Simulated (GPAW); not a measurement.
# X-ray absorption near the L₃ edge of Nb beside the emission into the same level

Nb in the cubic space group Fm3̄m, a = 4.230 Å. Nearest to the absorbing atom are 12 Nb at 2.99 Å. The Nb L₃ edge was computed with PBE in GPAW, from dipole transitions into the empty bands. The core level stays filled, so the final states are those of the ground state. The lines are broadened by a Gaussian of 1.66 eV full width that widens to 3.5 eV at 25 eV.

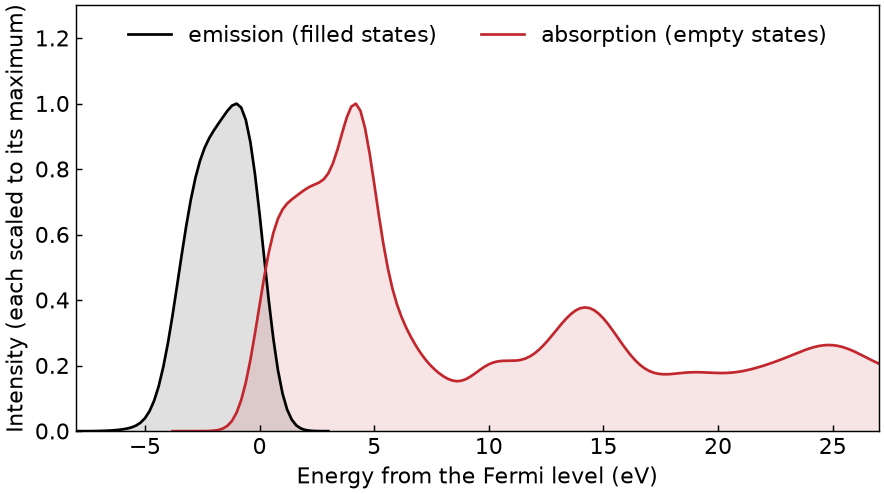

The emission is strongest 1.0 eV below the Fermi level, the absorption 4.2 eV above it. There is no gap on the mesh used, so the filled and empty parts meet. Both parts show d and s states of the Nb atom: emission the filled ones, absorption the empty ones. Small even ripples can come from the mesh. Only the L₃ part is shown: the L₂ edge isn't added. At the upper end the intensity may be too low, as the partial waves used there are incomplete. The missing core hole would change the absorption, in the first few eV most of all. This is not the usual form of Nb, which has the space group Im3̄m.

Wall times of the underlying runs (GPAW, PBE, Nb, 1 atom, cutoff 430 eV), all on 4 MPI ranks of AMD EPYC 9R14 (Zen 4), shared host:

| run | k-mesh | spectrum's k-mesh | empty bands | wall time |
| --- | --- | --- | --- | --- |
| SCF | 10×10×10 | – | – | 5.9 s |
| core-level spectrum | 14×14×14 | 10×10×10 | 20 | 6.2 s |
